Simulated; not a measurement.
## Geometry relaxation of MnGa23C2N22 (part 3 of 3)

The same run, continued: MnGa23C2N22 (defect cell, 48 atoms in the cell); DFT PBE, scalar-relativistic, plane waves, PAW, spin-polarised; cutoff 420 eV, 2×2×2 k-mesh, Gaussian smearing of 0.01 eV, collinear spins. The structure derives from an entry of the Crystallography Open Database.

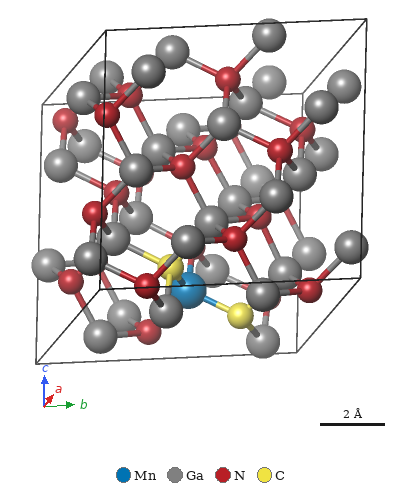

**Figure 1.** The geometry at step 2 of the log (ball-and-stick view of the cell of the calculation, seen at an oblique angle).

## Output, continued
```
--- Relaxed structure (2 steps of the walk, 2 accepted, 0 SCFs on fresh bases) ---
  F+E_penalty+E_count = -99874.58080447 eV   max|allowed force component| = 5.996e-3 eV/Å
  atoms:
    - { symbol: Mn, position: [0.33111035759999996, 0.49904362489999987, 0.16695551989999993] }
    - { symbol: Ga, position: [0.00040290650000002204, 0.1671869582, 0.8335315487999999] }
    - { symbol: Ga, position: [0.6640972589, 0.33689567, -0.002699219899999994] }
    - { symbol: Ga, position: [0.16457893569999996, 0.8310602478, 0.002927928199999985] }
    - { symbol: Ga, position: [0.169363771, 0.3308118890999999, 0.5003134140999999] }
    - { symbol: Ga, position: [0.8309610484000001, 0.002809544300000022, 0.16742547199999994] }
    - { symbol: Ga, position: [0.5012123621000001, 0.6619111683, 0.8337961239] }
    - { symbol: Ga, position: [0.8360473298, 0.5007809676999999, 0.6644267111] }
    - { symbol: Ga, position: [0.4960384472, 0.16735978779999997, 0.333143418] }
    - { symbol: Ga, position: [0.3339201787, -0.002152670300000048, 0.6695972906] }
    - { symbol: Ga, position: [-0.0010435312000000585, 0.6695423406, 0.3304025609] }
    - { symbol: Ga, position: [0.6689094569, 0.8362598425000001, 0.5026166124] }
    - { symbol: Ga, position: [0.6634927046, 0.503538478, 0.3333599259000001] }
    - { symbol: Ga, position: [0.33711188149999993, 0.16473609259999997, 0.0017403414999999922] }
    - { symbol: Ga, position: [-0.002124944299999987, 0.335105852, 0.16898542709999997] }
    - { symbol: Ga, position: [0.5003253338, 0.8291884279000001, 0.16965294190000002] }
    - { symbol: Ga, position: [0.5010814023000001, 0.33168681380000004, 0.6646366586000001] }
    - { symbol: Ga, position: [0.1662763787, -0.00032711169999999345, 0.3332008035] }
    - { symbol: Ga, position: [0.8319820056, 0.6671647565999999, -0.001182182700000034] }
    - { symbol: Ga, position: [0.1686854128, 0.5040663963, 0.8324033703] }
    - { symbol: Ga, position: [0.8328549187000001, 0.16846674510000004, 0.5000484483999998] }
    - { symbol: Ga, position: [0.6671244543, -0.0008504936000000018, 0.8346114686] }
    - { symbol: Ga, position: [0.33737637560000006, 0.6685149125, 0.49851747350000003] }
    - { symbol: Ga, position: [0.0007789058000000071, 0.8342498775, 0.6664120200999999] }
    - { symbol: N, position: [0.5450462285999998, 0.7124861069999999, 0.3799525353999999] }
    - { symbol: N, position: [0.2125411162, 0.3791548449, 0.0460396163] }
    - { symbol: N, position: [0.8741071163, 0.5427806278000001, 0.20761976700000012] }
    - { symbol: N, position: [0.3737850388, 0.03785562419999999, 0.20844591550000002] }
    - { symbol: N, position: [0.37490171679999995, 0.5393270985, 0.7036128464] }
    - { symbol: N, position: [0.04171688809999996, 0.20848861309999997, 0.374841047] }
    - { symbol: N, position: [0.7077810150999999, 0.8751582652999997, 0.042500043399999854] }
    - { symbol: N, position: [0.03903332990000008, 0.7088285154000001, 0.8734400309000001] }
    - { symbol: N, position: [0.7089987492, 0.3759340547000001, 0.5406142713] }
    - { symbol: N, position: [0.5418493774999998, 0.2068904347999999, 0.8720714602] }
    - { symbol: N, position: [0.208391848, 0.8736843352, 0.5410669669999999] }
    - { symbol: N, position: [0.8748381041, 0.04190691839999994, 0.7076982903] }
    - { symbol: C, position: [0.5265368913, 0.3830647607, 0.2048841745] }
    - { symbol: N, position: [0.20741816159999998, 0.04115653269999997, 0.8771887441] }
    - { symbol: N, position: [0.8744316551, 0.21074472520000004, 0.04078914319999993] }
    - { symbol: C, position: [0.37119617799999993, 0.6925803713, 0.04906188889999996] }
    - { symbol: N, position: [0.37378160960000006, 0.2042966274, 0.5436560357] }
    - { symbol: N, position: [0.037489319899999984, 0.8775776548, 0.20873967050000003] }
    - { symbol: N, position: [0.7119010921, 0.5411539044999999, 0.8695706092] }
    - { symbol: N, position: [0.04441718420000007, 0.3753916195, 0.7074272955] }
    - { symbol: N, position: [0.706539476, 0.04418117769999996, 0.37541186130000004] }
    - { symbol: N, position: [0.5418052167, 0.8728197074, 0.7105221312999999] }
    - { symbol: N, position: [0.2124756602, 0.5399177692, 0.36595202550000006] }
    - { symbol: N, position: [0.8778625963, 0.7085509474, 0.5396121582999999] }
--- Löwdin populations: 48 sites ---
  site symbol       q [e]    m [muB]
     0     Mn     13.9422     1.8623
     1     Ga     12.2388     0.0007
     2     Ga     12.2972     0.0207
     3     Ga     12.3012     0.0174
     4     Ga     12.2483     0.0099
     5     Ga     12.2345     0.0016
     6     Ga     12.2960     0.0208
     7     Ga     12.2348     0.0019
     8     Ga     12.3023     0.0175
     9     Ga     12.2328     0.0014
    10     Ga     12.2488     0.0099
    11     Ga     12.2338     0.0007
    12     Ga     12.2973     0.0211
    13     Ga     12.2430     0.0070
    14     Ga     12.2494     0.0091
    15     Ga     12.2970     0.0212
    16     Ga     12.2317     0.0017
    17     Ga     12.2319     0.0010
    18     Ga     12.2306     0.0010
    19     Ga     12.2437     0.0072
    20     Ga     12.2360     0.0003
    21     Ga     12.2353     0.0005
    22     Ga     12.2441     0.0113
    23     Ga     12.2362     0.0005
    24      N      5.7327     0.0060
    25      N      5.6856    -0.0033
    26      N      5.7261     0.0032
    27      N      5.7262     0.0062
    28      N      5.7280     0.0055
    29      N      5.7293     0.0023
    30      N      5.7243     0.0006
    31      N      5.7299     0.0049
    32      N      5.7248     0.0017
    33      N      5.7287     0.0052
    34      N      5.7270     0.0002
    35      N      5.7276    -0.0002
    36      C      4.7140    -0.0426
    37      N      5.7191    -0.0002
    38      N      5.7181     0.0004
    39      C      4.7130    -0.0425
    40      N      5.7308     0.0024
    41      N      5.7308     0.0024
    42      N      5.7301     0.0051
    43      N      5.7226     0.0004
    44      N      5.7230    -0.0001
    45      N      5.7227    -0.0016
    46      N      5.6862    -0.0119
    47      N      5.7271     0.0004
  spilling = 0.002050 (of n_electrons = 432.000000)
```

## Trajectory as extended XYZ (Å, eV, eV/Å), 2 frames, from step=1 to step=2
```
48
Lattice="3.2184 -5.5745 -5.2430 -6.4369 0.0000 -5.2430 3.2184 5.5745 -5.2430" Properties=species:S:1:pos:R:3:forces:R:3 step=1 energy=-99874.58079
Mn   -1.6093   -0.9151   -5.2279   -0.0009  -0.0062   0.0036
Ga    1.6078    4.6443   -5.2489   -0.0002   0.0008  -0.0026
Ga   -0.0399   -3.7170   -5.2341    0.0015  -0.0006   0.0002
Ga   -4.8103   -0.9011   -5.2355   -0.0006  -0.0008   0.0006
Ga    0.0259    1.8449   -5.2456   -0.0003   0.0006  -0.0007
Ga    3.1952   -3.6989   -5.2493   -0.0022  -0.0002   0.0001
Ga    0.0360    1.8540  -10.4699   -0.0003   0.0006  -0.0003
Ga    1.6057   -0.9567  -10.4926    0.0003  -0.0004  -0.0022
Ga    1.5914   -0.9081   -5.2249    0.0004  -0.0002   0.0011
Ga    3.2436    1.8712   -5.2502    0.0011   0.0003   0.0001
Ga   -3.2497    1.8476   -5.2373    0.0008   0.0005  -0.0008
Ga   -1.6124   -0.9270  -10.5269    0.0002   0.0003  -0.0015
Ga   -0.0329   -1.8403   -7.8666    0.0003  -0.0002  -0.0013
Ga    0.0302   -1.8695   -2.6403   -0.0018  -0.0001   0.0032
Ga   -1.6200    0.9539   -2.6318    0.0011  -0.0015   0.0016
Ga   -3.1811   -1.8433   -7.8602    0.0007   0.0000  -0.0004
Ga    1.6168    0.9117   -7.8509   -0.0008   0.0022  -0.0011
Ga    1.6096    0.9305   -2.6171    0.0007  -0.0003  -0.0009
Ga   -1.6206   -4.6445   -7.8539   -0.0003  -0.0005   0.0002
Ga   -0.0227    3.6999   -7.8916    0.0020   0.0005   0.0036
Ga    3.2055   -1.8552   -7.8717   -0.0001  -0.0007  -0.0001
Ga    4.8387    0.9337   -7.8692   -0.0018   0.0004  -0.0002
Ga   -1.6129    0.8983   -7.8877    0.0004   0.0017   0.0017
Ga   -3.2226    3.7106   -7.8721    0.0003   0.0001   0.0002
N    -1.6091   -0.9203   -8.5854   -0.0001   0.0001   0.0016
N    -1.6083   -0.9282   -3.3437   -0.0003  -0.0005  -0.0022
N    -0.0123   -3.7153   -8.5173   -0.0003   0.0010   0.0006
N     1.6302   -0.9217   -3.2511    0.0003   0.0003   0.0003
N    -0.0004    1.8324   -8.4824   -0.0001  -0.0009  -0.0001
N    -0.0013    1.8570   -3.2771   -0.0005   0.0008   0.0006
N    -3.2185   -3.7086   -8.5222    0.0008  -0.0001  -0.0001
N    -1.6259    4.6514   -8.5005   -0.0007   0.0007  -0.0004
N     1.6020   -0.9387   -8.5228   -0.0004  -0.0002   0.0008
N     3.2189    1.8408   -8.4980    0.0009  -0.0010   0.0003
N    -3.2117    1.8545   -8.5102   -0.0007   0.0002  -0.0003
N     4.8235   -0.9317   -8.5170   -0.0002   0.0005   0.0003
C    -0.1117   -1.7930   -5.8433    0.0029   0.0007  -0.0016
N     3.2258    3.7336   -5.9024    0.0009  -0.0001   0.0001
N     1.5890   -4.6471   -5.9035    0.0004  -0.0003  -0.0007
C    -3.1055   -1.7957   -5.8346   -0.0019   0.0006  -0.0016
N     1.6377    0.9470   -5.8813   -0.0007   0.0001  -0.0006
N    -4.8564    0.9546   -5.8922    0.0008   0.0004  -0.0006
N     1.6065    0.8789  -11.1290   -0.0004  -0.0015  -0.0006
N     0.0034    3.6959   -5.9101   -0.0003   0.0009   0.0001
N     3.1978   -1.8459   -5.9043   -0.0001  -0.0004   0.0004
N    -1.5877    0.9405  -11.1422   -0.0008  -0.0009   0.0002
N    -1.6137    0.8556   -5.8635    0.0004   0.0008  -0.0021
N     0.0012   -1.8856  -11.1468   -0.0007   0.0011   0.0000
48
Lattice="3.2184 -5.5745 -5.2430 -6.4369 0.0000 -5.2430 3.2184 5.5745 -5.2430" Properties=species:S:1:pos:R:3:forces:R:3 step=2 energy=-99874.58080
Mn   -1.6093   -0.9151   -5.2279   -0.0009  -0.0060   0.0038
Ga    1.6078    4.6443   -5.2489   -0.0002   0.0007  -0.0026
Ga   -0.0399   -3.7170   -5.2341    0.0013  -0.0011   0.0005
Ga   -4.8103   -0.9011   -5.2355   -0.0008  -0.0003   0.0010
Ga    0.0259    1.8449   -5.2456   -0.0002   0.0004  -0.0006
Ga    3.1952   -3.6989   -5.2493   -0.0021  -0.0002   0.0001
Ga    0.0360    1.8540  -10.4699    0.0000   0.0000   0.0001
Ga    1.6057   -0.9567  -10.4926    0.0003  -0.0005  -0.0022
Ga    1.5914   -0.9081   -5.2249    0.0006   0.0003   0.0014
Ga    3.2436    1.8712   -5.2502    0.0010   0.0003   0.0001
Ga   -3.2497    1.8476   -5.2373    0.0008   0.0003  -0.0007
Ga   -1.6124   -0.9270  -10.5269    0.0002   0.0003  -0.0014
Ga   -0.0329   -1.8403   -7.8666    0.0000  -0.0001  -0.0020
Ga    0.0302   -1.8695   -2.6403   -0.0018  -0.0001   0.0030
Ga   -1.6200    0.9539   -2.6318    0.0011  -0.0014   0.0013
Ga   -3.1811   -1.8433   -7.8602    0.0009   0.0002  -0.0010
Ga    1.6168    0.9117   -7.8509   -0.0009   0.0022  -0.0010
Ga    1.6096    0.9305   -2.6171    0.0007  -0.0003  -0.0009
Ga   -1.6206   -4.6445   -7.8539   -0.0002  -0.0005   0.0002
Ga   -0.0227    3.6999   -7.8916    0.0019   0.0005   0.0035
Ga    3.2055   -1.8552   -7.8717   -0.0001  -0.0008  -0.0001
Ga    4.8387    0.9337   -7.8692   -0.0018   0.0003  -0.0002
Ga   -1.6129    0.8983   -7.8877    0.0003   0.0015   0.0017
Ga   -3.2226    3.7106   -7.8721    0.0003   0.0001   0.0003
N    -1.6091   -0.9203   -8.5854   -0.0001   0.0001   0.0016
N    -1.6083   -0.9282   -3.3437   -0.0003  -0.0007  -0.0023
N    -0.0123   -3.7153   -8.5173   -0.0003   0.0010   0.0007
N     1.6302   -0.9217   -3.2511    0.0004   0.0002   0.0004
N    -0.0004    1.8324   -8.4824   -0.0002  -0.0009  -0.0002
N    -0.0013    1.8570   -3.2771   -0.0005   0.0009   0.0006
N    -3.2185   -3.7086   -8.5222    0.0008  -0.0001  -0.0001
N    -1.6259    4.6514   -8.5005   -0.0007   0.0007  -0.0004
N     1.6020   -0.9387   -8.5228   -0.0004  -0.0002   0.0009
N     3.2189    1.8408   -8.4980    0.0010  -0.0010   0.0003
N    -3.2117    1.8545   -8.5102   -0.0007   0.0002  -0.0003
N     4.8235   -0.9317   -8.5170   -0.0002   0.0005   0.0003
C    -0.1117   -1.7930   -5.8433    0.0012   0.0017  -0.0009
N     3.2258    3.7336   -5.9024    0.0010  -0.0001   0.0001
N     1.5890   -4.6471   -5.9035    0.0004  -0.0003  -0.0007
C    -3.1055   -1.7957   -5.8346   -0.0002   0.0016  -0.0009
N     1.6377    0.9470   -5.8813   -0.0006   0.0001  -0.0006
N    -4.8564    0.9546   -5.8922    0.0008   0.0004  -0.0006
N     1.6065    0.8789  -11.1290   -0.0004  -0.0015  -0.0006
N     0.0034    3.6959   -5.9101   -0.0003   0.0009   0.0001
N     3.1978   -1.8459   -5.9043   -0.0001  -0.0004   0.0003
N    -1.5877    0.9405  -11.1422   -0.0008  -0.0008   0.0001
N    -1.6137    0.8556   -5.8635    0.0004   0.0008  -0.0021
N     0.0012   -1.8856  -11.1468   -0.0007   0.0011   0.0000
```

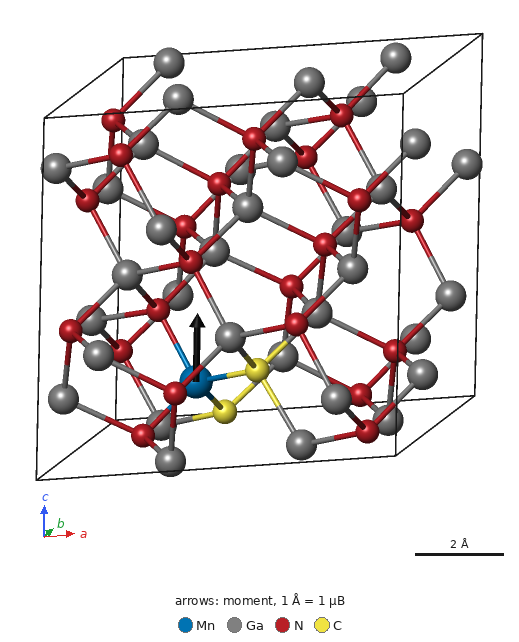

**Figure 2.** Magnetic moments of the sites as black arrows (ball-and-stick view of the cell of the calculation, seen slightly off an axis); small moments hardly show. The run is collinear, so the axis drawn is arbitrary. Site moments: Mn1 (1.58 μB). They are counted near the atoms and needn't add up to the moment of the cell. Atoms are counted from 1 in the order of the input.

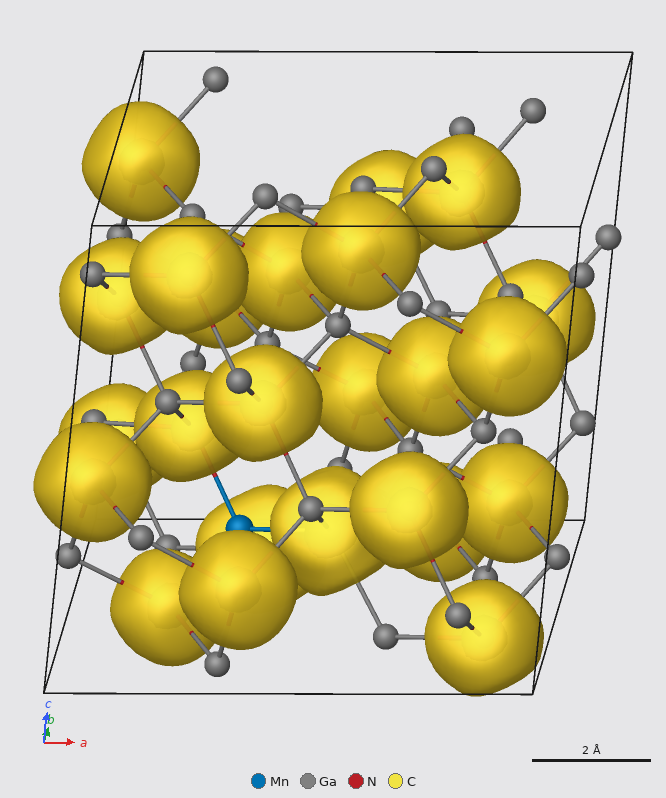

**Figure 3.** Isosurface of the ELF at 0.6 (yellow), seen at an oblique angle. Core shells and regions of very low density are left out. Sticks mark near contacts. The outline is the calculation cell. Profiles from the grid: Mn–C (1.84 Å): the ELF is about 0.50 at the midpoint. Mn–N (1.88 Å): the ELF is about 0.40 at the midpoint. In a PAW calculation such maps are meaningful between the atoms, not at the nuclei.

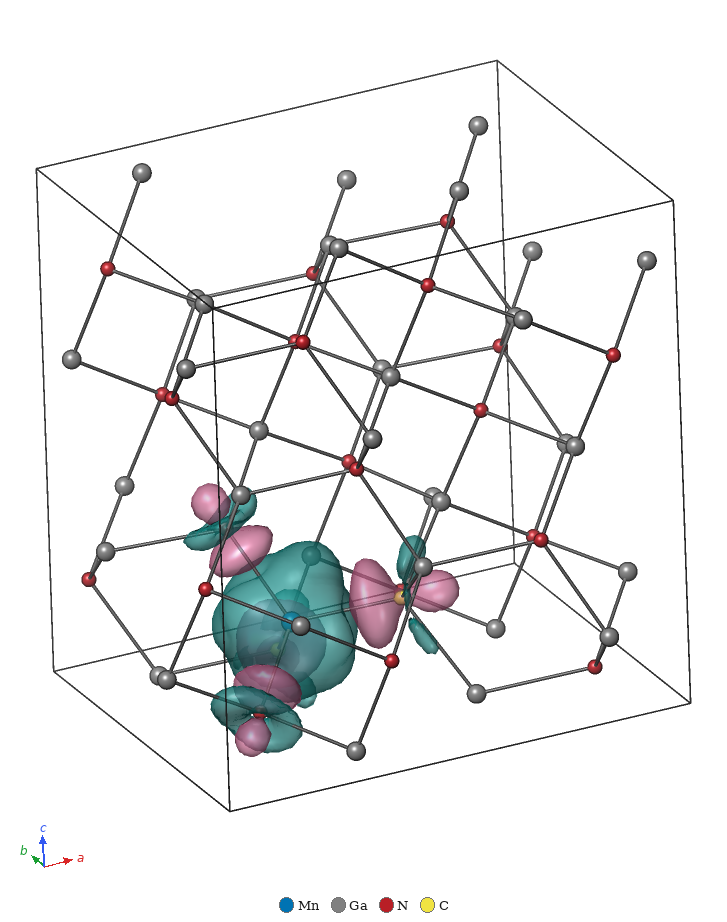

**Figure 4.** Isosurfaces of the magnetisation density (up minus down) at +0.015 (teal) and −0.015 e/Å³ (pink), seen slightly off an axis. Sticks mark near contacts. The outline is the calculation cell. The largest spin moments sit on Mn: +1.6 μB in one cell of 48 atoms: a single local moment. The cell of the calculation (48 atoms) carries 2.0 μB net.

Time and hardware: the PBE relaxation behind this (48 atoms in its input) took 62 s on 8 threads of Intel Xeon Platinum 8488C (Sapphire Rapids), with a peak memory of 5.6 GiB. Launch command: `dft run input.yaml --threads 8 --pin off --max-ram 22528MiB --backend cpu --events-out ev --progress --plain --runs-dir out`. The host was shared, so the time is rough. The program was a development build.
